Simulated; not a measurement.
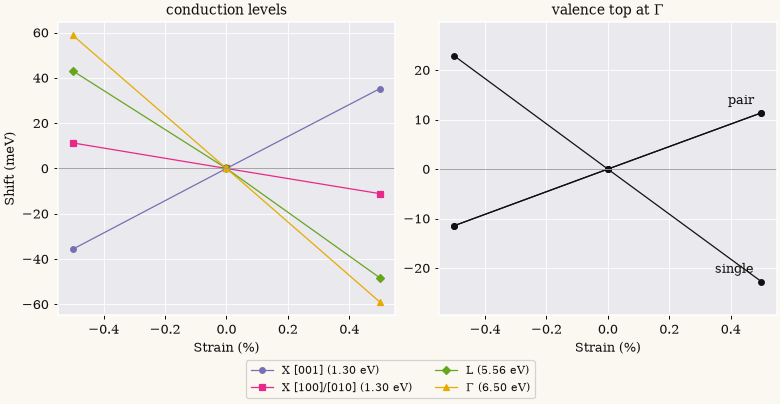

Shifts of the lowest conduction level at the points named, against the centre of the valence top at Γ (unstrained energies in the legend), and the splitting of that top about its centre. Directions are on the cubic axes.

System: zincblende SiC, space group F-43m (No. 216), 2 atoms in the primitive cell, in a cell relaxed beforehand; cubic a = 4.329 Å. Here the cell is stretched along z by ±0.5 %, with x and y held, and the atoms are carried along without relaxing. Method: LDA, built-in PAW set, no spin polarisation, no spin-orbit coupling, 8×8×8 k mesh, 420 eV cutoff.

Q: How fast does each conduction level move?

A: For each 1 % of strain: +71 meV at X [001], −22 meV at X [100]/[010], −91 meV at L and −118 meV at Γ.

Q: What shear deformation potential follows for the X valleys?

A: For the X valleys E[001] − E[100] = Ξu (εzz − εxx), and the splitting is +93 meV for 1 %, so Ξu = 9.3 eV.

Q: How does the valence top split?

A: The threefold valence top splits at 68 meV for each 1 % of strain; under tension the single level lies below the pair. With E(single) − E(pair) = 3b (εzz − εxx), b = −2.28 eV.

The PAW data sets were made with another functional. LDA, GGA and most meta-GGA functionals understate gaps. Spin-orbit coupling, left out here, splits this threefold top even without strain.

Time and hardware: 3 timed runs behind this (inputs of 2 atoms) needed 0.98 to 1.5 s of wall time each, on one thread of Arm Neoverse V2. Launch command: `dft run input.yaml --threads 1 --pin off --max-ram 3072MiB --backend cpu --events-out ev --progress --plain --runs-dir out`. The hosts were shared, and the program was a development build.
